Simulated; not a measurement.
# Run report: Ta₂C, phonon calculation

System: Ta₂C (3 atoms in the cell).
Method: DFT LDA, scalar-relativistic, plane waves, PAW, no spin polarisation.

The structure derives from an entry of the Crystallography Open Database. It belongs to a series of runs on one base structure; here: response run with phcut800.

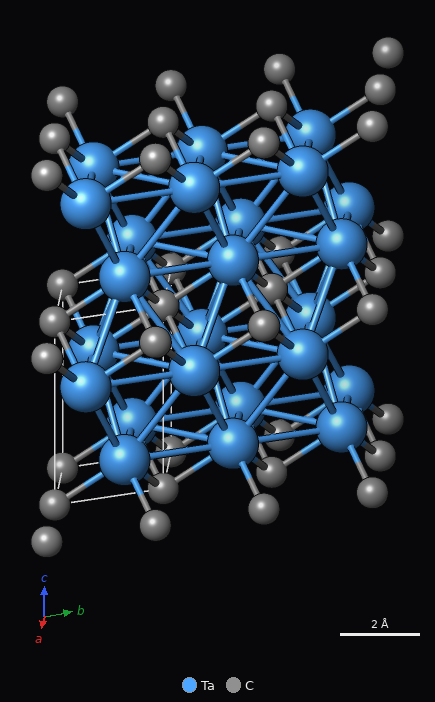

Figure 1. The input geometry (ball-and-stick view of the cell of the calculation, repeated 2 × 3 × 2, seen at an oblique angle). An atom can appear more than once, as a periodic image.

**Key numbers**

```json
{"quantity": "outcome", "value": "converged"}
{"quantity": "space group (tolerance 0.01 Å)", "value": "P-3m1 (164)"}
{"quantity": "electrons treated", "value": "30"}
{"quantity": "free energy", "value": "−19610.1939 eV"}
{"quantity": "Fermi energy", "value": "18.752 eV"}
{"quantity": "gap on the k-point mesh", "value": "none (metallic)"}
{"quantity": "hardware", "value": "1 thread of Arm Neoverse V2, 24 GiB of memory available, shared host"}
{"quantity": "wall time", "value": "17 min"}
{"quantity": "peak memory", "value": "2 GiB"}
```

**Remarks**

Results for this metal are sensitive to the k-point mesh. Spin–orbit coupling is left out, which matters for Ta.

**The input**
```yaml
crystal:
  lattice:
    - [3.0771279738, 0.0, 0.0]
    - [-1.5385639869, 2.664870996, 0.0]
    - [0.0, 0.0, 4.8881533035]
  atoms:
    - { symbol: Ta, position: [0.3333333333, 0.6666666667, 0.2530795643] }
    - { symbol: Ta, position: [0.6666666667, 0.3333333333, 0.7469204357] }
    - { symbol: C, position: [0.0, 0.0, 0.0] }
basis:
  ecutwfc: 800
kpoints:
  mp_grid: { grid: [18, 18, 10] }
hamiltonian:
  xc: lda
scf:
  occupations: { method: fermi_dirac, width: 0.15 }
output:
  eigenvalues: true
phonons:
  method: dfpt
```

Run as:
```bash
dft run input.yaml --threads 1 --pin off --max-ram 3072MiB --backend cpu --events-out ev --progress --plain --runs-dir out
```

**What the program printed**
```
band count auto-derived: 20 (N_el = 30.0; filled up to band 15; 19 by the electrons, moments and atoms)
Engine: dft, aarch64-unknown-linux-gnu
Pseudopotentials: kind: paw
Pseudopotential: Ta, paw, valence charge 13, recommended cutoff 420 eV (normal), Ta.paw
Pseudopotential: C, paw, valence charge 4, recommended cutoff 420 eV (normal), C.paw
Functional definition: SPW92
  exchange = slater_x
  correlation = pw_c
Crystal: 3 atoms, lattice volume = 40.084 Å³
Basis set: ecut = 800 eV, 2045 PW (Γ), exchange–correlation on 60×60×96 points (8 copies of the dense FFT grid, shifted against one another)
Bands: 20, of which v1, the nominal top of the filled ones, is band 15 counted from 1 (14 counted from 0)
Symmetry: 12 space group operations
k-points: 866 of 3240 (irreducible under 2 space group operations, time reversal used)
Non-local potential: Ta, projectors of the file, l = 0: 3, l = 1: 2, l = 2: 2, l = 3: 1
Non-local potential: C, projectors of the file, l = 0: 2, l = 1: 2, l = 2: 1
PAW form: soft (Blöchl's): semilocal exchange-correlation on the pseudo side does not see the compensation charge
PAW frozen core: Ta, regenerated for the run's functional, and the local potential with it (the file was generated under x = pbe(κ = 0.804, μ = 0.2195149727645171), c = pbe(β = 0.06672455060314922))
PAW frozen core: C, regenerated for the run's functional, and the local potential with it (the file was generated under x = pbe(κ = 0.804, μ = 0.2195149727645171), c = pbe(β = 0.06672455060314922))
PAW one-centre angular grid: Ta, 590 points (default); XC on 64 Gauss nodes
PAW one-centre angular grid: C, 110 points (default); XC on 64 Gauss nodes
Initial density: superposition of atomic densities (neutral atoms: chi_scale 0, normalization atom), corrected by the library's trained network
Initial wavefunctions: pseudopotential atomic-orbital guess
Functional: x = slater, c = lda
SCF iter   1: F=—  HF=-19610.197293 eV  |F-HF|=—  |Δ(HF+E_count)|=         —  Δρ=6.66e-3  dr2=1.09e-2  ethr=1.77e-3  ⟨swp⟩=5.0  Hψ=77960  notcnv=0
preconditioner: auto → Kerker (q_TF=auto, 2.600 Å⁻¹)  [metal: Δε(μ)=0.004 eV  Ē_g=7.642 eV  σ=0.150 eV  W_gap=0.01  n_scr=10 (ndim 8)  ℏωp=21.9 eV  f_vac=0.000  D(μ)=0.85/eV (n_scr^D=2)]
SCF iter   2: F=—  HF=-19610.194921 eV  |F-HF|=—  |Δ(HF+E_count)|=   2.37e-3  Δρ=3.74e-3  dr2=3.71e-3  ethr=3.64e-5  ⟨swp⟩=1.0  Hψ=24255  notcnv=0
SCF iter   3: F=—  HF=-19610.193979 eV  |F-HF|=—  |Δ(HF+E_count)|=   9.42e-4  Δρ=7.46e-4  dr2=2.27e-4  ethr=1.24e-5  ⟨swp⟩=2.1  Hψ=19095  notcnv=0
SCF iter   4: F=—  HF=-19610.193911 eV  |F-HF|=—  |Δ(HF+E_count)|=   6.77e-5  Δρ=2.12e-4  dr2=1.42e-5  ethr=7.57e-7  ⟨swp⟩=2.2  Hψ=20884  notcnv=0
SCF iter   5: F=—  HF=-19610.193906 eV  |F-HF|=—  |Δ(HF+E_count)|=   5.07e-6  Δρ=3.38e-5  dr2=7.08e-7  ethr=4.75e-8  ⟨swp⟩=2.0  Hψ=21454  notcnv=0
SCF iter   6: F=—  HF=-19610.193902 eV  |F-HF|=—  |Δ(HF+E_count)|=   3.92e-6  Δρ=7.76e-6  dr2=3.69e-8  ethr=2.36e-9  ⟨swp⟩=2.0  Hψ=23035  notcnv=0
SCF iter   7: F=—  HF=-19610.193902 eV  |F-HF|=—  |Δ(HF+E_count)|=   1.13e-8  Δρ=1.38e-6  dr2=1.41e-9  ethr=1.23e-10  ⟨swp⟩=2.0  Hψ=23466  notcnv=0
SCF iter   8: F=—  HF=-19610.193902 eV  |F-HF|=—  |Δ(HF+E_count)|=  3.53e-10  Δρ=2.77e-7  dr2=2.76e-11  ethr=4.70e-12  ⟨swp⟩=2.0  Hψ=22873  notcnv=0
SCF iter   9: F=-19610.193902 eV  HF=-19610.193902 eV  |F-HF|=2.18e-11  |Δ(HF+E_count)|=  1.82e-11  Δρ=4.19e-8  dr2=5.18e-13  ethr=1.00e-12  ⟨swp⟩=6.0  Hψ=76862  notcnv=0
SCF 1 converged in 9 iterations: F = -19610.193902 eV  dr2 = 5.18e-13
  greatest PAW one-centre occupation: 1.000 electrons in one spin orbital (limit 2), on the Ta atom at site 1 (counted from 0), in its partial waves of l = 0
```

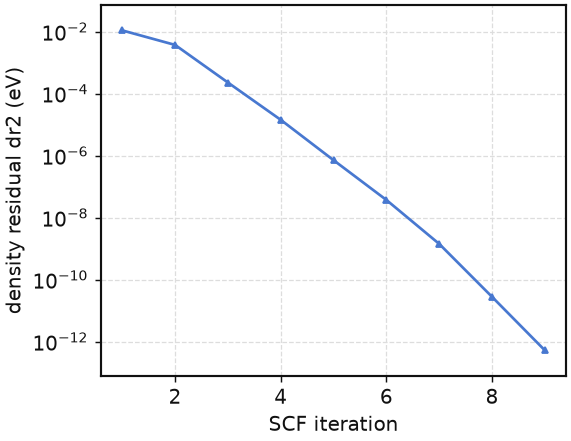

Figure 2. Convergence of the self-consistent field: density residual dr2 against the SCF iteration. The residual falls at every step.

```
DFPT response loops at Γ: preconditioner auto → Kerker (q_TF=auto, 2.600 Å⁻¹) (partly filled bands, converged f_vac=0.000); β = 1.00, the filter's whole step (`scf.mixing.beta` (0.50) is not read by the response loops under this deck's `scf.mixing.preconditioner`; to damp them name `kerker` or `kerker_dos`, under which they read `scf.mixing.beta`, and type it under 1.00, their step now; both keys bind the ground state too); Broyden in place of MSR1
the response loops of the zone centre start from zero, take more passes and end by a threshold: the memory limit or budget leaves too little room for the subspace of the ground state's own states beside the solves, or none could be made (phonons.method)
SCF converged after 9 iterations
Free energy (F): -19610.193902 eV
Harris-Foulkes:  -19610.193902 eV  (|F-HF|=2.18e-11)
Internal energy: -19610.125514 eV  (E = F + TS)
E sigma→0 (E₀):  -19610.159708 eV
Entropy (-TS):   -0.068388 eV (-22.796 meV/atom)
Fermi energy:    18.751587 eV
--- Per-component energies (eV) ---
  E_band       = -181.072561
  E_kinetic    = 825.550287
  E_local      = -1163.293230  (includes V_loc(G=0)·N_el)
  E_nonlocal   = 68.166238
  E_hartree    = 401.725255
  E_xc         = -483.884308
  E_vxc        = -470.641589  (∫ρ·V_xc dr)
  E_paw        = -16389.864811  (= ΣΔE_a)
  E_vpaw       = -244.304768  (= ΣTr[D̂ρ^β])
  E_aug_tail   = -0.000002  (compensation charges beyond the density's cutoff)
  E_ewald      = -2869.105581
  E_core_change = 0.580638  (= ΣΔE_core)
  E_smearing   = -0.068388  (= −TS)
  E_closure    = -0.000000  (closes the sum)
  Σ components = -19610.193902   (vs F -19610.193902, Δ=0.00e0)
--- Band table (eV; the first three rows and the last of 866) ---
  k-point 0: bands = ["-48.9027", "-48.8235", "-15.9721", "-15.2040", "-15.2040", "-15.0795", "-15.0795", "-14.9924", "5.8282", "11.8340", "15.1086", "15.1086", "15.9134", "18.7484", "19.2711", "19.2711", "19.8986", "19.8986", "21.1578", "21.1578"]
  k-point 1: bands = ["-48.9007", "-48.8255", "-15.9498", "-15.2010", "-15.2010", "-15.0825", "-15.0825", "-15.0181", "5.8749", "11.7649", "15.0804", "15.0804", "15.9616", "18.6261", "19.1669", "19.1669", "20.0000", "20.0000", "21.3356", "21.3356"]
  k-point 2: bands = ["-48.8952", "-48.8311", "-15.8849", "-15.1924", "-15.1924", "-15.0921", "-15.0913", "-15.0913", "6.0019", "11.5788", "15.0106", "15.0106", "16.1072", "18.3263", "18.9211", "18.9211", "20.3415", "20.3415", "21.7236", "21.7236"]
  k-point 865: bands = ["-48.8339", "-48.8088", "-15.7612", "-15.6906", "-15.5003", "-15.4703", "-15.3203", "-15.2049", "7.6564", "12.6299", "14.1218", "14.5350", "16.1138", "16.6640", "17.4213", "21.0080", "21.8220", "22.0967", "23.4784", "24.4098"]
--- Phonons (Γ-DFPT): 4 representative perturbations + reference, on 866 of 3240 k-points (Σ response iterations 26) ---
  k mesh reduced under 2 symmetry operations, with k and −k counted as one. Each operation leaves every solved perturbation unchanged. A smaller set is not used because it would not reduce the number of displacements times k-points to solve
  ASR residual: 5.820e-4 → 0.000e0 eV/Å²; symmetrization residual: 5.328e-6 eV/Å²
  ASR residual per site (eV/Å²): 5.82e-4 5.82e-4 8.27e-5
  Γ frequencies (cm⁻¹): 0.00 0.00 0.00 130.24 130.24 219.95 655.19 673.86 673.86
  non-analytic LO–TO correction: not included (Born effective charges unavailable; polar crystals: no LO–TO splitting at Γ)
```

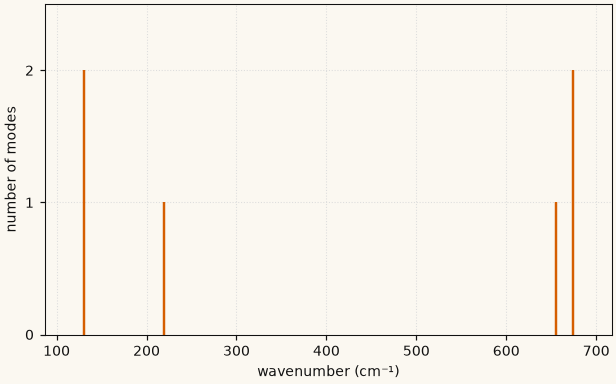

Figure 3. Optical phonons at the zone centre (no LO–TO term); neighbouring modes closer than 3 cm⁻¹ are counted in one stick. 6 modes from 130 to 674 cm⁻¹, none imaginary.
